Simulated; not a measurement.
# Formation energy of H_i in AlP

An H interstitial, placed at a bond centre next to P (H_i) in AlP (F4̄3m), in a supercell of 54 atoms, by r²SCAN. Formation energies are given with chemical potentials of the pure elements. Each straight piece belongs to one charge state, whose charge is the slope; dots mark the transition levels.

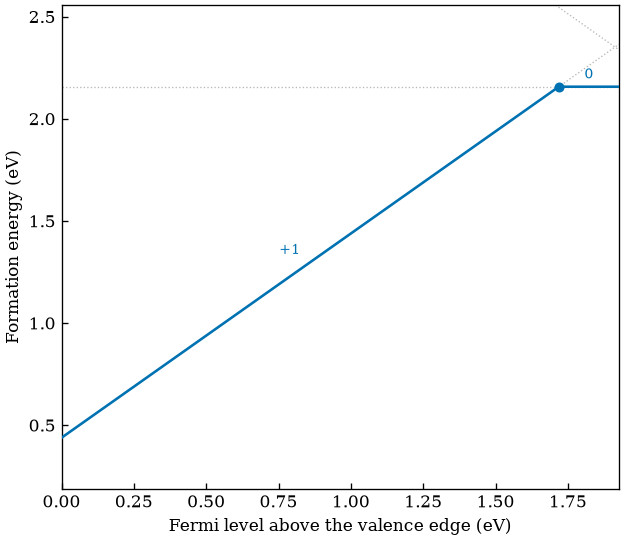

As the Fermi level rises through the gap, the lowest state goes +1 → 0. The transition level is ε(+1/0) = 1.72 eV above the valence edge. ε(0/−1) lies less than 0.2 eV outside the gap, too little to rule it out inside.

Charge states from +1 to −1 were run. Only this site was run; in some charge states another one may be lower. Charged states carry corrections for the periodic images and the potential's zero, of up to 0.20 eV. The gap is 1.93 eV in r²SCAN, as a rule still less than the measured one. H is taken from the pure element. If one of its compounds is more stable under these conditions, the defect costs more, by the same amount in every charge state.

Unless a measurement is named, the values are calculated.

Measured cost of this study's runs, whether or not they are used above, all on 4 threads of Arm Neoverse V1, shared host:

| run | level | formula | atoms | charge | k-mesh | cutoff | runs | wall time |
| --- | --- | --- | --- | --- | --- | --- | --- | --- |
| cell relaxation | r2SCAN | AlP | 2 | 0 | 9×9×9 | 500 eV | 1 | 3 s |
| SCF | r2SCAN | AlP | 2 | 0 | 9×9×9 | 500 eV | 1 | 1.4 s |
| SCF | r2SCAN | AlP | 54 | 0 | 1×1×1 | 500 eV | 1 | 9.7 s |
| relaxation of atoms | r2SCAN | Al27P27H | 55 | -1 to +1 | 2×2×2 | 500 eV | 2 | 4.7 to 7.6 min each |
| relaxation of atoms | r2SCAN, spin-polarised | Al27P27H | 55 | -1 to 0 | 2×2×2 | 500 eV | 2 | 12 to 21 min each |
| relaxation of atoms | r2SCAN | AlP | 2 | 0 | 6×6×6 | 500 eV | 1 | 1.8 s |
| SCF, from a saved state | r2SCAN | Al27P27H | 55 | -1 to +1 | 2×2×2 | 500 eV | 2 | 50 s each |
| SCF, from a saved state | r2SCAN, spin-polarised | Al27P27H | 55 | 0 | 2×2×2 | 500 eV | 3 | 3.2 to 3.5 min each |
| SCF and fields at the nuclei, from a saved state | r2SCAN, spin-polarised | Al27P27H | 55 | -1 to 0 | 2×2×2 | 500 eV | 2 | 98 s to 1.8 min each |
| SCF and bands | r2SCAN | AlP | 2 | 0 | 6×6×6 | 500 eV | 1 | 2.7 s |
| place-levels (post-processing) | r2SCAN | Al27P27H | 55 | 0 | – | – | 1 | 0.47 s |

Each time is that of one step. Some steps read the files of earlier runs, which need not all be listed here.
